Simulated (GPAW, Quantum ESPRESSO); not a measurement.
The O K edge of atom 3 in IrO2 (P4_2/mnm), with 1 Ir at 1.96 Å and 2 Ir at 2.00 Å (distorted trigonal planar, site symmetry m2m), was computed in 2 ways: excited-electron core hole (neutral cell) and no core hole. Program and functional: Quantum ESPRESSO XSpectra, PBE, without spin-orbit coupling, Lorentzian half width 0.3 eV up to 4 eV, rising linearly to 2.5 eV at 25 eV; cells of 6 and 24 atoms (the run without a hole in the smaller).

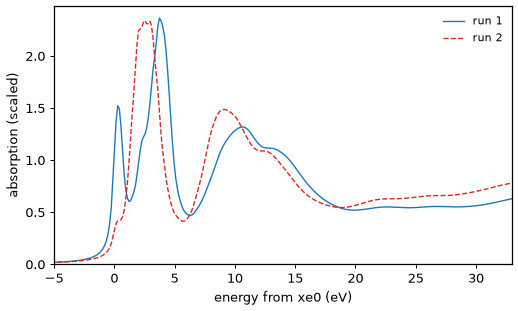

Each run is counted from its own lowest empty level or Fermi level and scaled to a mean of 1 over its first 20 eV.

Question: Which run is which?

Run 1: no core hole (area from −2 to 6 eV 8.1, main maxima 0.3 eV (1.52), 3.8 eV (2.36) and 10.7 eV (1.32)). Run 2: excited-electron core hole (neutral cell) (area from −2 to 6 eV 7.4, main maxima 2.5 eV (2.34) and 9.1 eV (1.49)). With each curve scaled to its own mean, the area from −2 to 6 eV with the hole is 7.4 against 8.1, and the centre of weight from −1 to 20 eV moves by -0.0 eV (first and strongest maxima below 20 eV: 0.3 eV (1.52), 3.8 eV (2.36) and 10.7 eV (1.32) without the hole, 2.5 eV (2.34) and 9.1 eV (1.49) with it): the near-edge weight falls against the higher-lying part.

Measured cost of this study's runs, whether or not they are used above (PBE, IrO2, cutoff 50 Ry), on shared hosts:

| program | run | atoms | k-mesh | core hole | hardware | wall time |
| --- | --- | --- | --- | --- | --- | --- |
| Quantum ESPRESSO's pw.x | SCF | 6 | 6×6×8 | – | 4 MPI ranks of Arm Neoverse V1 | 40 s |
| Quantum ESPRESSO's xspectra.x | a stored spectrum broadened anew | 6 | 7×7×9 | – | 1 thread of Arm Neoverse V1 | 9.7 s |
| Quantum ESPRESSO's pw.x | SCF | 24 | 5×5×5 | XCH | 4 MPI ranks of Arm Neoverse V1 | 10 min |
| Quantum ESPRESSO's xspectra.x | a stored spectrum broadened anew | 24 | 5×5×5 | XCH | 1 thread of Arm Neoverse V1 | 4.4 s |

Each time is that of one step. Some steps read the files of earlier runs, which need not all be listed here.

[Hosts, paths, dates, database ids (printed as entryN), source tags and the programs' standing remarks are cut or masked in the printed files.]

[Lists of maxima count a maximum above −3 eV only where it reaches 4 % of the highest in the window and stands out from its surroundings by 2 % of it (1.5 % where it reaches 55 %); shoulders and weaker maxima are passed over, and of the rest the first, up to two pre-edge ones and the few strongest are named.]

[This study's Quantum ESPRESSO runs used version 7.5.]
